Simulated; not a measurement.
# Run report: LiIn, single-point calculation

The run: single-point calculation of LiIn (4 atoms in the cell). Method and program: DFT PBE, scalar-relativistic, plane waves, PAW, no spin polarisation.

The structure derives from an entry of the Crystallography Open Database. Figures and captions count atoms from 1; the log counts them from 0 in places.

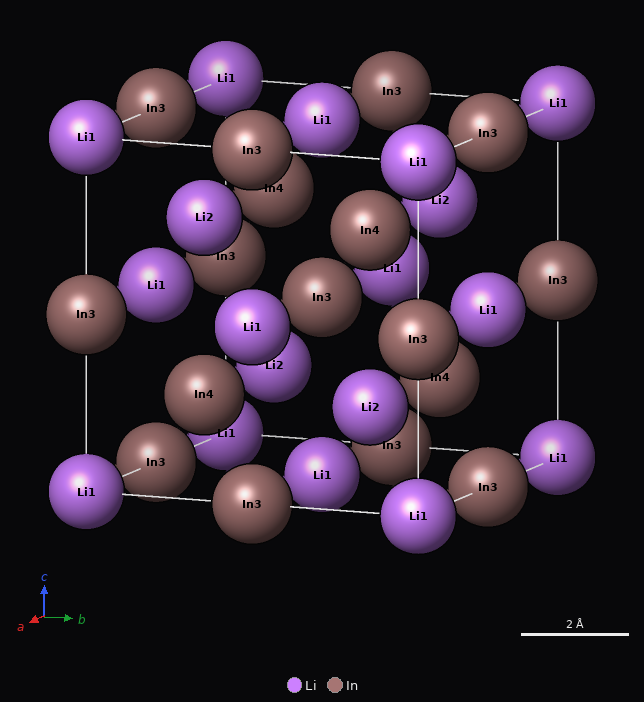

The input geometry (spheres-only view of the cell 4 times as large as that of the calculation, set on its symmetry axes, seen slightly off an axis; atoms are numbered from 1 in the order of the input).

## Input
```yaml
crystal:
  lattice:
    - [0.0, 3.3930003053, 3.3930003053]
    - [3.3930003053, 0.0, 3.3930003053]
    - [3.3930003053, 3.3930003053, 0.0]
  atoms:
    - { symbol: Li, position: [0.0, 0.0, 0.0] }
    - { symbol: Li, position: [0.25, 0.25, 0.25] }
    - { symbol: In, position: [0.5, 0.5, 0.5] }
    - { symbol: In, position: [0.75, 0.75, 0.75] }
basis:
  ecutwfc: 420
  ecutrho_ratio: 4
kpoints:
  mp_grid: { grid: [10, 10, 10] }
hamiltonian:
  xc: pbe
scf:
  occupations: { method: gaussian, width: 0.05 }
output:
  forces: true
  stress: true
  eigenvalues: true
```

Run on 8 threads of AMD EPYC (Zen 3), 32 GiB of memory available, shared host.

Run as:
```bash
dft run input.yaml --threads 8 --pin off --max-ram 15360MiB --backend cpu --events-out ev --progress --plain --runs-dir out
```

## Output
```
Engine: dft, x86_64-unknown-linux-gnu
Pseudopotentials: kind: paw
Pseudopotential: Li, paw, valence charge 3, recommended cutoff 420 eV (normal), Li.paw
Pseudopotential: In, paw, valence charge 13, recommended cutoff 420 eV (normal), In.paw
Functional definition: PBE
  parameter kappa = 0.804
  parameter beta = 0.06672455060314922
  exchange = pbe_x(kappa = kappa, mu = beta*pi^2/3)
  correlation = pbe_c(beta = beta)
Crystal: 4 atoms, lattice volume = 78.124 Å³
Basis set: ecut = 420 eV, 1471 PW (Γ), exchange–correlation on 72×72×72 points (8 copies of the dense FFT grid, shifted against one another)
Bands: 20, of which v1, the nominal top of the filled ones, is band 16 counted from 1 (15 counted from 0)
Symmetry: 48 space group operations
Space group: Fd-3m (ITA 227), of the structure as read, at distance tolerance 4.3e-5 Å
k-points: 47 of 1000
Non-local potential: Li, projectors of the file, l = 0: 3, l = 1: 2, l = 2: 1
Non-local potential: In, projectors of the file, l = 0: 2, l = 1: 2, l = 2: 2, l = 3: 2
PAW form: soft (Blöchl's): semilocal exchange-correlation on the pseudo side does not see the compensation charge
PAW one-centre angular grid: Li, 110 points (default); XC on 64 Gauss nodes
PAW one-centre angular grid: In, 590 points (default); XC on 64 Gauss nodes
Initial density: superposition of atomic densities (neutral atoms: chi_scale 0, normalization atom), corrected by the library's trained network
Initial wavefunctions: pseudopotential atomic-orbital guess
Functional: x = pbe(κ = 0.804, μ = 0.2195149727645171), c = pbe(β = 0.06672455060314922)
SCF iter   1: F=—  HF=-11606.130386 eV  |F-HF|=—  |Δ(HF+E_count)|=         —  Δρ=2.03e-3  dr2=5.56e-3  ethr=1.77e-3  ⟨swp⟩=5.6  Hψ=4514  notcnv=0
preconditioner: auto → Kerker (q_TF=auto, 2.351 Å⁻¹)  [metal: Δε(μ)=0.045 eV  Ē_g=14.289 eV  σ=0.050 eV  W_gap=0.47  n_scr=14 (ndim 8)  ℏωp=22.2 eV  f_vac=0.000  D(μ)=0.99/eV (n_scr^D=0)]
SCF iter   2: F=—  HF=-11606.127720 eV  |F-HF|=—  |Δ(HF+E_count)|=   2.67e-3  Δρ=1.60e-3  dr2=3.79e-3  ethr=1.74e-5  ⟨swp⟩=2.7  Hψ=1912  notcnv=0
SCF iter   3: F=—  HF=-11606.127197 eV  |F-HF|=—  |Δ(HF+E_count)|=   5.23e-4  Δρ=6.59e-4  dr2=6.33e-4  ethr=1.18e-5  ⟨swp⟩=2.1  Hψ=1104  notcnv=0
SCF iter   4: F=—  HF=-11606.126976 eV  |F-HF|=—  |Δ(HF+E_count)|=   2.21e-4  Δρ=3.53e-4  dr2=6.27e-5  ethr=1.98e-6  ⟨swp⟩=2.0  Hψ=1092  notcnv=0
SCF iter   5: F=—  HF=-11606.126962 eV  |F-HF|=—  |Δ(HF+E_count)|=   1.36e-5  Δρ=6.72e-5  dr2=3.34e-6  ethr=1.96e-7  ⟨swp⟩=2.0  Hψ=1456  notcnv=0
SCF iter   6: F=—  HF=-11606.126962 eV  |F-HF|=—  |Δ(HF+E_count)|=   5.71e-7  Δρ=1.73e-5  dr2=1.87e-7  ethr=1.04e-8  ⟨swp⟩=2.0  Hψ=1570  notcnv=0
SCF iter   7: F=-11606.126962 eV  HF=-11606.126962 eV  |F-HF|=3.38e-9  |Δ(HF+E_count)|=   1.77e-8  Δρ=2.78e-6  dr2=5.20e-9  ethr=3.13e-10  ⟨swp⟩=4.9  Hψ=3420  notcnv=0
SCF 1 converged in 7 iterations: F = -11606.126962 eV  dr2 = 5.20e-9
  greatest PAW one-centre occupation: 1.000 electrons in one spin orbital (limit 2), on the Li atom at site 1 (counted from 0), in its partial waves of l = 0
```

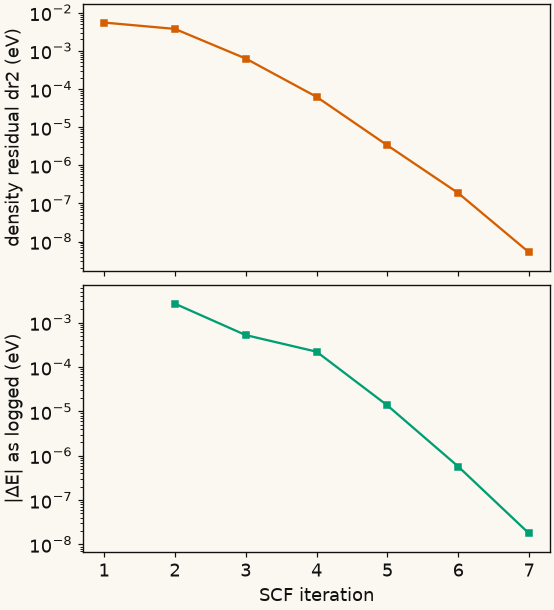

Convergence of the self-consistent field: density residual dr2 and size of the energy change against the SCF iteration. The residual falls at every step.

```
SCF converged after 7 iterations
Free energy (F): -11606.126962 eV
Harris-Foulkes:  -11606.126962 eV  (|F-HF|=3.38e-9)
Internal energy: -11606.125549 eV  (E = F + TS)
E sigma→0 (E₀):  -11606.126255 eV
Entropy (-TS):   -0.001413 eV (-0.353 meV/atom)
Fermi energy:    8.570139 eV
--- Per-component energies (eV) ---
  E_band       = -251.782579
  E_kinetic    = 530.877488
  E_local      = -2712.032392  (includes V_loc(G=0)·N_el)
  E_nonlocal   = 665.289191
  E_hartree    = 1061.057622
  E_xc         = -453.564164
  E_vxc        = -228.340224  (∫ρ·V_xc dr)
  E_paw        = -8350.012504  (= ΣΔE_a)
  E_vpaw       = -629.687648  (= ΣTr[D̂ρ^β])
  E_aug_tail   = 0.000079  (compensation charges beyond the density's cutoff)
  E_ewald      = -2347.740868
  E_smearing   = -0.001413  (= −TS)
  E_closure    = -0.000000  (closes the sum)
  Σ components = -11606.126962   (vs F -11606.126962, Δ=0.00e0)
--- Forces (eV/Å), atoms counted from 1 ---
  atom   1  Li     0.00000000     0.00000000    -0.00000000
  atom   2  Li    -0.00000000    -0.00000000    -0.00000000
  atom   3  In    -0.00000000    -0.00000000    -0.00000000
  atom   4  In    -0.00000000     0.00000000    -0.00000000
  max |Σ_I F_I| component: 1.80e-16 eV/Å
--- Stress (GPa, compression-positive) ---
        1.891553       0.000000      -0.000000
        0.000000       1.891553       0.000000
       -0.000000       0.000000       1.891553
  P = ⅓ Tr σ = 1.8916 GPa (18.916 kbar)
--- Band table (eV; the first three rows and the last of 47) ---
  k-point 0: bands = ["-38.9924", "-38.9735", "-6.7576", "-6.7576", "-6.7576", "-6.7073", "-6.7073", "-6.3467", "-6.3467", "-6.3467", "-6.2832", "-6.2832", "-0.7744", "9.1546", "9.2048", "9.2048", "9.2048", "9.5749", "9.5749", "9.5749"]
  k-point 1: bands = ["-38.9920", "-38.9738", "-6.7702", "-6.7702", "-6.7552", "-6.6905", "-6.6905", "-6.3544", "-6.3544", "-6.3501", "-6.2775", "-6.2775", "-0.6852", "7.5201", "8.7371", "8.7371", "9.2209", "10.1230", "10.1230", "11.0502"]
  k-point 2: bands = ["-38.9910", "-38.9748", "-6.7865", "-6.7865", "-6.7491", "-6.6642", "-6.6642", "-6.3680", "-6.3680", "-6.3586", "-6.2678", "-6.2678", "-0.4214", "5.9119", "8.2737", "8.2737", "8.9754", "10.3755", "10.3755", "11.7188"]
  k-point 46: bands = ["-38.9829", "-38.9829", "-6.8400", "-6.8400", "-6.6191", "-6.6191", "-6.5065", "-6.5065", "-6.4439", "-6.4439", "-6.2096", "-6.2096", "2.2523", "2.2523", "5.2026", "5.2026", "10.1105", "10.1105", "12.2311", "12.2311"]
```

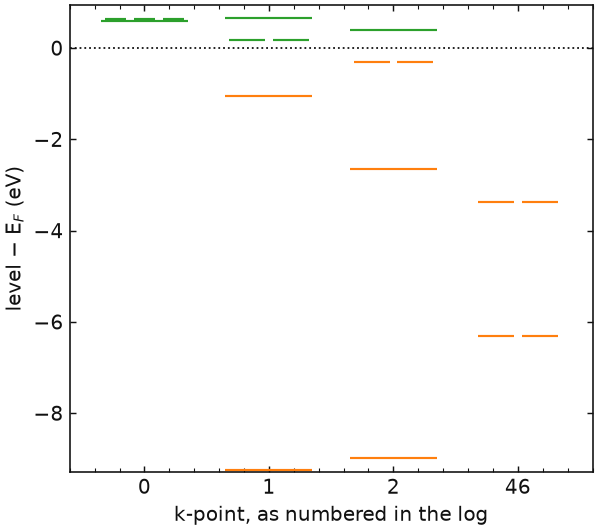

Kohn–Sham levels near the Fermi level (dotted) at the few k-points that the log prints; levels within 0.02 eV of each other stand side by side. The system is metallic on the full mesh.

## Results in brief

```tsv
quantity	value
outcome	converged
space group (tolerance 0.01 Å)	Fd-3m (227)
electrons treated	32
free energy	−11606.1270 eV
Fermi energy	8.570 eV
gap on the k-point mesh	none (metallic)
pressure	1.89 GPa
largest force (length of the vector)	under 0.001 eV/Å
wall time	0.74 s (CPU time 4.2 s)
peak memory	0.52 GiB
```
